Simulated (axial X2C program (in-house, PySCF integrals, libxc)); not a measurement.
**All-electron X2C curves of IH**

What are the state, bond length, wavenumber and bond energy of IH, and what does spin–orbit coupling change?

Program: an in-house X2C program for linear molecules on PySCF integrals. Level of theory: all-electron X2C, I dyall-cv3z, H dyall-v3z. These are calculated values, not measurements.

**Measured values to compare with.**

From Huber and Herzberg, Constants of Diatomic Molecules, 1979, for the gas: bond length Re 1.60916 Å; harmonic wavenumber ωe 2309.01 cm⁻¹.

The runs below are set against these values where they give the same quantity.

**1. The job**

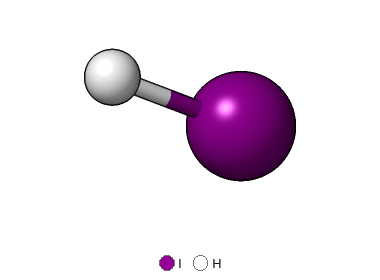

The two atoms at 1.650 Å (iodine purple, hydrogen white).

Contents of task.json:

```json
{"zs": [53, 1], "q": 0, "bas": ["dyall-cv3z", "dyall-v3z"], "levels": ["PBE0", "HF", "r2SCAN"], "cc": true, "r0": 1.65, "thr": -2.0, "nmax": 90, "npts": 10, "nst": 2, "ntry": 6}
```

Keys: zs atomic numbers; q charge; bas basis sets; levels methods (HF also brings MP2); cc coupled cluster on or off; r0 starting distance in Å; thr threshold in hartree for freezing inner shells (an s shell follows its p shell); nmax most natural virtual spinors; npts points asked for on the curve; nst determinants followed; ntry starts of the search.

Started as:

```bash
python so2c.py task.json out
```

Spin-free means the one-electron spin-free X2C Hamiltonian; two-component (2c) means X2C with spin–orbit coupling and atomic mean-field two-electron Coulomb and Gaunt terms. Basis: I dyall-cv3z contracted to [11s12p8d4f1g], H dyall-v3z contracted to [6s2p1d]; Gaussian nuclei, density fitting. Masses: I 126.904 u, H 1.008 u.

Notation: σ, π±, δ± give the projection m of an orbital's angular momentum (0, ±1, ±2), α and β its spin, Λ and M_S the sums; ω is the projection of a spinor's total angular momentum and Ω the sum. Logs are in hartree.

The results follow Hamiltonian by Hamiltonian and level by level.

**2. Which state to follow**

Determinants are compared with PBE0 at 1.650 Å.

Spin-free determinants:

```
ΔE (eV)           state                              open shells
   0.00  M_S = 0, Λ = 0                             closed shell
   4.80  M_S = 1, Λ = 1  beyond closed shells: σα, π+α, π+β, π-α
   5.00  M_S = 0, Λ = 1  beyond closed shells: σβ, π+α, π+β, π-α
  11.60  M_S = 1, Λ = 0           beyond closed shells: π+α, π-α
  12.66  M_S = 0, Λ = 0           beyond closed shells: π+β, π-α
  12.66  M_S = 0, Λ = 2           beyond closed shells: π+α, π+β
```

Two-component determinants:

```csv
ΔE (eV),state,open shells
0.00,Ω = 0,closed shell
4.50,Ω = 2,"excess of +ω over −ω: ω = 1/2, ω = 3/2"
4.69,Ω = 1,"excess of +ω over −ω: ω = -1/2, ω = 3/2"
5.28,Ω = 1,excess of +ω over −ω: 2 × ω = 1/2
11.98,Ω = 0,closed shell
```

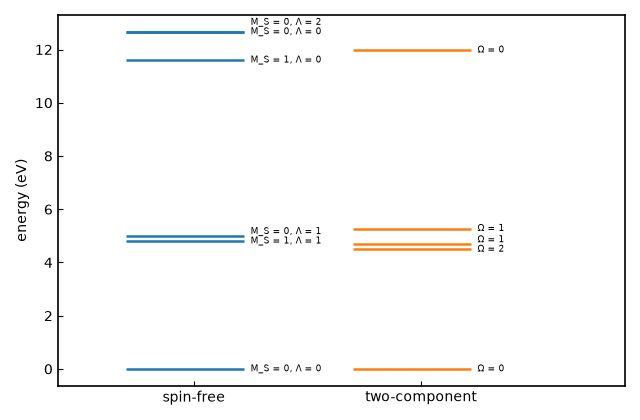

The determinants found, each set from its own lowest.

**3. PBE0, spin-free**

State followed: M_S = 0, Λ = 0 (closed shell). The scan is laid around 1.616 Å, a first estimate of the minimum, and this SCF restarts from the orbitals of the search.

The SCF at the reference distance of 1.616 Å:

```text
spin-free X2C-1e  PBE0
basis functions 141  fitting functions 724  grid points 5071
iter        total energy     max residual
   1      -7115.638746956     1.59e+00
   2      -7115.947217583     9.99e-03
   3      -7115.947420511     5.37e-03
   4      -7115.947766174     8.31e-04
   5      -7115.947766387     7.15e-04
   6      -7115.947772108     1.06e-04
   7      -7115.947772150     4.94e-05
   8      -7115.947772159     2.20e-06
converged
one-electron -9789.22669362  Coulomb 2839.18903494  exact exchange -45.16072378  xc functional -138.10483040  nuclear repulsion 17.35544070
```

Along the bond, energies from the lowest point:

```
R (Å)  E (eV)  μ (D)  HOMO (eV)  LUMO (eV)  iterations
1.406  0.5837   0.53      -8.01       0.13          13
1.471  0.2454   0.52      -7.99      -0.17          10
1.519  0.0971   0.51      -7.98      -0.42          10
1.567  0.0198   0.51      -7.96      -0.67          10
1.616  0.0000   0.51      -7.95      -0.92           8
1.673  0.0347   0.51      -7.94      -1.23           9
1.729  0.1179   0.52      -7.93      -1.53           9
1.802  0.2778   0.52      -7.92      -1.91           9
1.891  0.5290   0.53      -7.91      -2.36          10
2.020  0.9568   0.55      -7.90      -2.97          10
```

Dipoles are positive if H is the positive end.

Outer orbitals at the reference distance:

```
symmetry  occupied  ε (eV)           atomic character
      σα       yes  -19.84   75% I s, 18% H s, 5% H p
      σα       yes  -11.48   56% I p, 32% H s, 9% I s
     π+α       yes   -7.95            97% I p, 3% H p
     π-α       yes   -7.95            97% I p, 3% H p
      σα        no   -0.92  34% H s, 24% I p, 19% I d
      σα        no    1.87   68% H s, 14% I d, 8% I s
      σα        no    3.86   62% I p, 34% I s, 3% H p
     π+α        no    4.45                    99% I p
```

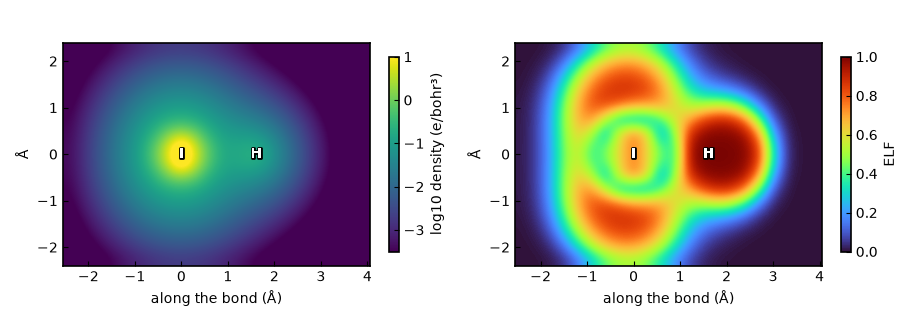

PBE0 fields in a plane through the axis, from a grid of 0.3 Å; I lies at z = 0 and H at z = 1.616 Å; the ELF is damped to zero where the density is low.

Re = 1.611 Å, ωe = 2337 cm⁻¹, ωexe = 33.9 cm⁻¹, Be = 6.498 cm⁻¹, De = 3.37 eV, μ = 0.51 D.

**4. HF, spin-free**

Output at 1.616 Å:

```text
spin-free X2C-1e  HF
basis functions 141  fitting functions 724  grid points 5071
iter        total energy     max residual
   1      -7113.325113097     3.51e-01
   2      -7113.341365747     7.03e-03
   3      -7113.341676968     6.76e-03
   4      -7113.341717244     1.03e-03
   5      -7113.341719721     1.82e-04
   6      -7113.341719936     8.86e-05
   7      -7113.341719947     7.28e-06
   8      -7113.341719948     2.87e-06
converged
one-electron -9787.96971078  Coulomb 2837.95929386  exact exchange -180.68674373  xc functional 0.00000000  nuclear repulsion 17.35544070
```

Re = 1.598 Å, ωe = 2448 cm⁻¹, ωexe = 31.8 cm⁻¹, Be = 6.6 cm⁻¹, De = 2.29 eV, μ = 0.56 D.

**5. r2SCAN, spin-free**

Output at 1.616 Å:

```text
spin-free X2C-1e  r2SCAN
basis functions 141  fitting functions 724  grid points 5071
iter        total energy     max residual
   1      -7116.304641651     2.17e-01
   2      -7116.306688035     3.23e-03
   3      -7116.306701926     1.12e-02
   4      -7116.306751550     2.99e-04
   5      -7116.306751982     1.98e-04
   6      -7116.306752008     4.09e-05
   7      -7116.306752018     2.14e-05
   8      -7116.306752018     4.56e-06
converged
one-electron -9788.85096818  Coulomb 2838.81631081  exact exchange 0.00000000  xc functional -183.62753536  nuclear repulsion 17.35544070
```

Re = 1.613 Å, ωe = 2316 cm⁻¹, ωexe = 34.9 cm⁻¹, Be = 6.482 cm⁻¹, De = 3.42 eV, μ = 0.52 D.

**6. Correlated methods, spin-free**

Correlated methods: 8 electrons correlated (frozen shells, counted by type: I 4 s, 3 p, 2 d; H none), 178 virtual spinors in MP2, 84 natural virtuals in coupled cluster.

Output of the correlated part at 1.616 Å:

```text
correlated 8  virtual 178  natural virtual 84  E(MP2) -0.155040927  MP2 remainder -0.002814194
iter   CCSD correlation   residual
   1     -0.166804637   8.23e-02
   2     -0.171612784   2.65e-02
   3     -0.171798134   5.59e-03
   4     -0.171834230   1.67e-03
   5     -0.171831843   3.31e-04
   6     -0.171831920   8.48e-05
   7     -0.171832334   2.44e-05
   8     -0.171832350   5.59e-06
(T) -0.005934410  T1 0.0104  D1 0.0137  max T2 0.097
```

T1 in the output is the amplitude norm over the root of the electron number; divide by √2 for the Lee–Taylor value.

MP2: Re = 1.603 Å, ωe = 2395 cm⁻¹, Be = 6.559 cm⁻¹, De = 3.30 eV.

CCSD: Re = 1.610 Å, ωe = 2338 cm⁻¹, ωexe = 37.9 cm⁻¹, Be = 6.504 cm⁻¹, De = 3.34 eV. T1 at Re = 0.007 (Lee–Taylor, the printed value over √2).

CCSD(T): Re = 1.612 Å, ωe = 2323 cm⁻¹, ωexe = 38.8 cm⁻¹, Be = 6.487 cm⁻¹, De = 3.39 eV. T1 at Re = 0.007 (Lee–Taylor, the printed value over √2).

**7. The spin-free curves together**

Energy (eV) of the followed determinant, spin-free, from each level's lowest point:

```
R (Å)   PBE0     HF    MP2   CCSD  CCSD(T)  r2SCAN
1.406  0.584  0.547  0.562    n/a      n/a   0.589
1.471  0.245  0.215  0.227  0.245    0.250   0.250
1.519  0.097  0.075  0.084  0.096    0.100   0.100
1.567  0.020  0.008  0.013  0.019    0.021   0.022
1.616  0.000  0.000  0.000  0.000    0.000   0.000
1.673  0.035  0.051  0.044  0.035    0.033   0.032
1.729  0.118  0.153  0.137  0.118    0.113   0.112
1.802  0.278  0.339  0.310  0.277    0.267   0.267
1.891  0.529  0.626  0.576    n/a      n/a   0.511
2.020  0.957  1.112  1.025    n/a      n/a   0.927
```

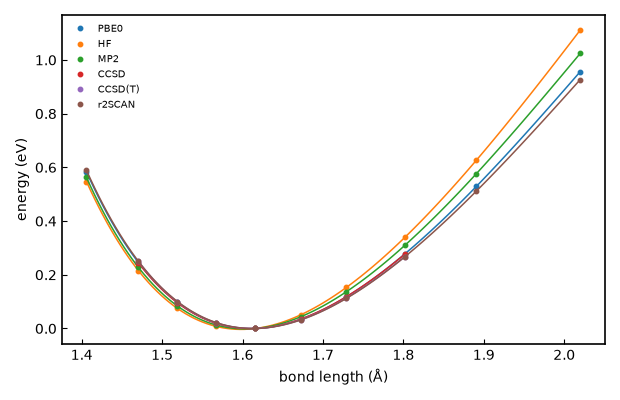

Curves of the followed state, spin-free, each from its own lowest point.

**8. PBE0, 2c**

State followed: Ω = 0 (closed shell). The scan is laid around 1.616 Å, a first estimate of the minimum, and this SCF restarts from the orbitals of the search.

The SCF at the reference distance of 1.616 Å:

```text
two-component X2C + atomic mean field  PBE0
basis functions 141  fitting functions 724  grid points 5071
iter        total energy     max residual
   1      -7112.661771300     1.34e+00
   2      -7112.971579272     8.48e-03
   3      -7112.971786082     5.12e-03
   4      -7112.972131944     7.08e-04
   5      -7112.972132179     7.17e-04
   6      -7112.972138114     1.07e-04
   7      -7112.972138158     4.99e-05
   8      -7112.972138168     1.90e-06
converged
one-electron -9780.37009180  Coulomb 2837.52780882  exact exchange -45.13280773  xc functional -138.02490492  nuclear repulsion 17.35544070  atomic mean-field constant -4.32758324
```

Along the bond, energies from the lowest point:

```
R (Å)  E (eV)  μ (D)  HOMO (eV)  LUMO (eV)  iterations
1.406  0.5982   0.51      -7.68       0.13          14
1.471  0.2557   0.50      -7.66      -0.17          10
1.519  0.1041   0.49      -7.65      -0.41          10
1.567  0.0234   0.48      -7.64      -0.66          10
1.616  0.0000   0.48      -7.63      -0.91           8
1.673  0.0304   0.48      -7.62      -1.21          10
1.729  0.1090   0.47      -7.61      -1.51           9
1.802  0.2627   0.47      -7.60      -1.88           9
1.891  0.5058   0.47      -7.59      -2.32          10
2.020  0.9205   0.46      -7.58      -2.92          10
```

Dipoles are positive if H is the positive end.

Outer spinors at the reference distance:

| ω | occupied | ε (eV) | atomic character | λ mixture |
| --- | --- | --- | --- | --- |
| 1/2 | yes | -19.84 | 75% I s, 18% H s, 5% H p | 100% σ |
| 1/2 | yes | -11.52 | 57% I p, 32% H s, 9% I s | 99% σ, 1% π |
| 1/2 | yes | -8.27 | 96% I p, 3% H p | 98% π, 2% σ |
| 3/2 | yes | -7.63 | 96% I p, 3% H p | 100% π |
| 1/2 | no | -0.91 | 34% H s, 24% I p, 19% I d | 100% σ |
| 1/2 | no | 1.87 | 68% H s, 14% I d, 8% I s | 100% σ |
| 1/2 | no | 3.83 | 65% I p, 31% I s, 3% H p | 94% σ, 6% π |
| 1/2 | no | 4.36 | 95% I p, 3% I s | 93% π, 7% σ |

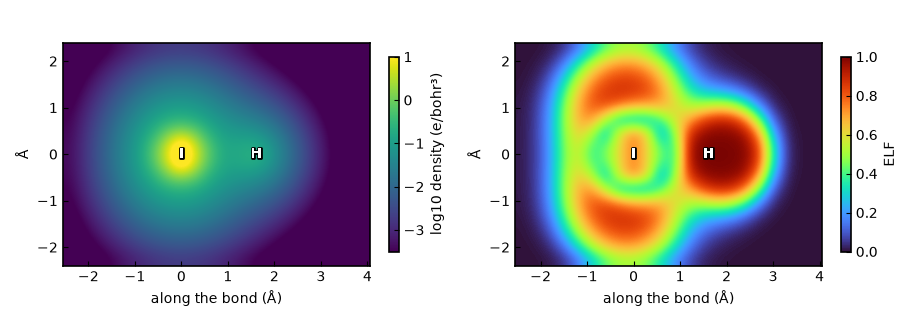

PBE0 fields in a plane through the axis, from a grid of 0.3 Å; I lies at z = 0 and H at z = 1.616 Å; the ELF is damped to zero where the density is low.

Re = 1.615 Å, ωe = 2313 cm⁻¹, ωexe = 34.6 cm⁻¹, Be = 6.468 cm⁻¹, De = 3.12 eV, μ = 0.48 D.

**9. HF, 2c**

The SCF at the reference distance of 1.616 Å:

```text
two-component X2C + atomic mean field  HF
basis functions 141  fitting functions 724  grid points 5071
iter        total energy     max residual
   1      -7110.345656442     4.10e-01
   2      -7110.361917213     7.01e-03
   3      -7110.362230873     7.95e-03
   4      -7110.362271689     1.04e-03
   5      -7110.362274270     2.21e-04
   6      -7110.362274504     9.34e-05
   7      -7110.362274519     8.26e-06
   8      -7110.362274520     4.51e-06
   9      -7110.362274520     2.93e-06
converged
one-electron -9779.11125361  Coulomb 2836.29606624  exact exchange -180.57494462  xc functional 0.00000000  nuclear repulsion 17.35544070  atomic mean-field constant -4.32758324
```

Re = 1.602 Å, ωe = 2428 cm⁻¹, ωexe = 32.3 cm⁻¹, Be = 6.573 cm⁻¹, De = 1.99 eV, μ = 0.53 D.

**10. r2SCAN, 2c**

Output at 1.616 Å:

```text
two-component X2C + atomic mean field  r2SCAN
basis functions 141  fitting functions 724  grid points 5071
iter        total energy     max residual
   1      -7113.321530286     2.19e-01
   2      -7113.323655481     3.26e-03
   3      -7113.323669843     1.11e-02
   4      -7113.323720029     2.79e-04
   5      -7113.323720403     1.84e-04
   6      -7113.323720428     3.78e-05
   7      -7113.323720438     2.06e-05
   8      -7113.323720438     4.55e-06
converged
one-electron -9779.99002383  Coulomb 2837.15063258  exact exchange 0.00000000  xc functional -183.51218664  nuclear repulsion 17.35544070  atomic mean-field constant -4.32758324
```

Re = 1.616 Å, ωe = 2295 cm⁻¹, ωexe = 35.5 cm⁻¹, Be = 6.453 cm⁻¹, De = 3.30 eV, μ = 0.49 D.

**11. MP2 and beyond, 2c**

Correlated methods: 8 electrons correlated (frozen shells, counted by type: I 4 s, 3 p, 2 d; H none), 178 virtual spinors in MP2, 86 natural virtuals in coupled cluster.

Output of the correlated part at 1.616 Å:

```text
correlated 8  virtual 178  natural virtual 86  E(MP2) -0.154542396  MP2 remainder -0.002603177
iter   CCSD correlation   residual
   1     -0.166460868   8.19e-02
   2     -0.171241527   2.64e-02
   3     -0.171425746   5.60e-03
   4     -0.171461635   1.68e-03
   5     -0.171459071   3.41e-04
   6     -0.171459163   8.68e-05
   7     -0.171459574   2.46e-05
   8     -0.171459584   5.76e-06
(T) -0.005894665  T1 0.0104  D1 0.0137  max T2 0.094
```

MP2: Re = 1.606 Å, ωe = 2376 cm⁻¹, Be = 6.533 cm⁻¹, De = 3.03 eV.

CCSD: Re = 1.613 Å, ωe = 2318 cm⁻¹, ωexe = 38.9 cm⁻¹, Be = 6.478 cm⁻¹, De = 3.06 eV. T1 at Re = 0.007 (Lee–Taylor, the printed value over √2).

CCSD(T): Re = 1.615 Å, ωe = 2302 cm⁻¹, ωexe = 39.8 cm⁻¹, Be = 6.461 cm⁻¹, De = 3.11 eV. T1 at Re = 0.007 (Lee–Taylor, the printed value over √2).

**12. The 2c curves together**

Energy (eV) of the followed determinant, 2c, from each level's lowest point:

```
R (Å)   PBE0     HF    MP2   CCSD  CCSD(T)  r2SCAN
1.406  0.598  0.561  0.575    n/a      n/a   0.603
1.471  0.256  0.225  0.236  0.254    0.259   0.259
1.519  0.104  0.081  0.090  0.102    0.106   0.107
1.567  0.023  0.011  0.016  0.022    0.024   0.025
1.616  0.000  0.000  0.000  0.000    0.000   0.000
1.673  0.030  0.047  0.040  0.032    0.029   0.028
1.729  0.109  0.144  0.129  0.111    0.106   0.104
1.802  0.263  0.325  0.297  0.263    0.254   0.254
1.891  0.506  0.605  0.557    n/a      n/a   0.490
2.020  0.920  1.078  0.995    n/a      n/a   0.894
```

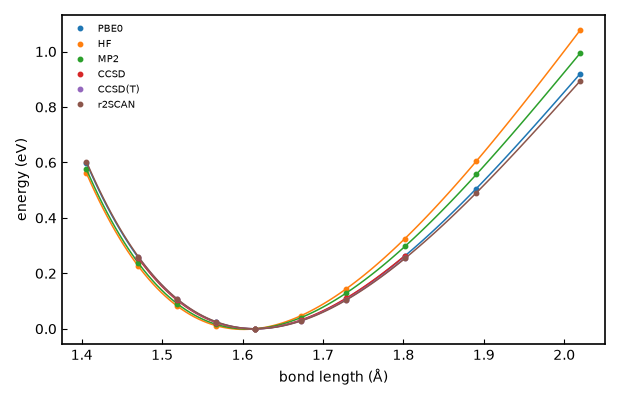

Curves of the followed state, 2c, each from its own lowest point.

Time for the job: 49 s (1 thread of Arm Neoverse V1, shared host); peak memory 0.46 GiB.

**13. Constants**

Lowest determinant that the search found at its distance, spin-free: M_S = 0, Λ = 0 (closed shell).

Lowest determinant that the search found at its distance, 2c: Ω = 0 (closed shell).

| Hamiltonian | level | Re (Å) | ωe (cm⁻¹) | De (eV) | μ (D) |
| --- | --- | --- | --- | --- | --- |
| spin-free | PBE0 | 1.611 | 2337 | 3.37 | 0.51 |
| spin-free | HF | 1.598 | 2448 | 2.29 | 0.56 |
| spin-free | MP2 | 1.603 | 2395 | 3.30 | n/a |
| spin-free | CCSD | 1.610 | 2338 | 3.34 | n/a |
| spin-free | CCSD(T) | 1.612 | 2323 | 3.39 | n/a |
| spin-free | r2SCAN | 1.613 | 2316 | 3.42 | 0.52 |
| 2c | PBE0 | 1.615 | 2313 | 3.12 | 0.48 |
| 2c | HF | 1.602 | 2428 | 1.99 | 0.53 |
| 2c | MP2 | 1.606 | 2376 | 3.03 | n/a |
| 2c | CCSD | 1.613 | 2318 | 3.06 | n/a |
| 2c | CCSD(T) | 1.615 | 2302 | 3.11 | n/a |
| 2c | r2SCAN | 1.616 | 2295 | 3.30 | 0.49 |

Dipoles are positive if H is the positive end.

Measured (Huber and Herzberg, Constants of Diatomic Molecules, 1979): Re = 1.60916 Å, ωe = 2309.014 cm⁻¹.

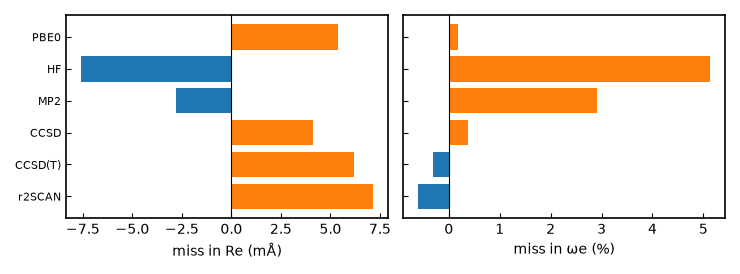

How far each level lies from the measured constants (2c results).

Time per point (s) on 1 thread of Arm Neoverse V1, shared host (2c runs; CCSD comes with the CCSD(T) run); the times are rough: PBE0 0.28, HF 0.15, MP2 0.2, CCSD(T) 1.5, r2SCAN 0.38.

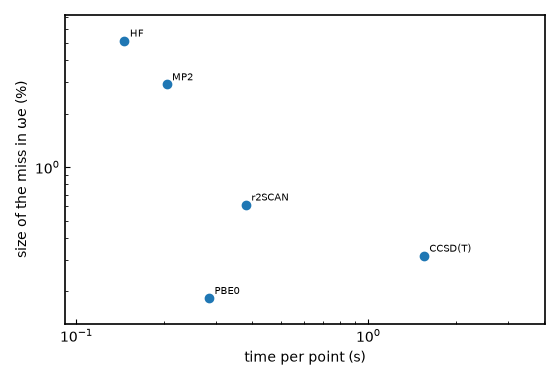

Miss in the wavenumber against time per point.

The cheapest levels within 10 mÅ and 2.5 % of the measured constants: PBE0 (0.28 s), r2SCAN (0.38 s). The dearest run takes 1.5 s.

In words: Judged by the measured constants: best bond length MP2 (-3 mÅ), worst HF (-8 mÅ); best wavenumber PBE0 (+0.2 %), worst HF (+5.1 %). Hartree–Fock makes the bond too short and too stiff against this reference, as it mostly does. At CCSD(T), going from spin-free to two-component changes Re by +3 mÅ, ωe by -0.9 %, which is small (part of it comes from the scalar share of the two-electron terms). De moves by -0.28 eV; both De rest on single-determinant atoms, which can miss part of an open shell's spin–orbit lowering.

De refers to I + H, each in the lowest determinant found, which need not be this curve's own limit. The state is a single determinant with fixed occupations, the lowest that a limited PBE0 search found. The closed shell is kept restricted; where the fragments are open shells, the energy then runs too high at long range. De is counted from the lowest determinant-based energies of the atoms at the same level, without counterpoise correction. CCSD and (T) use frozen natural virtuals with an MP2 correction for the truncation. The meta-GGAs lack a current-density term, which matters for open shells with orbital currents, atoms included.
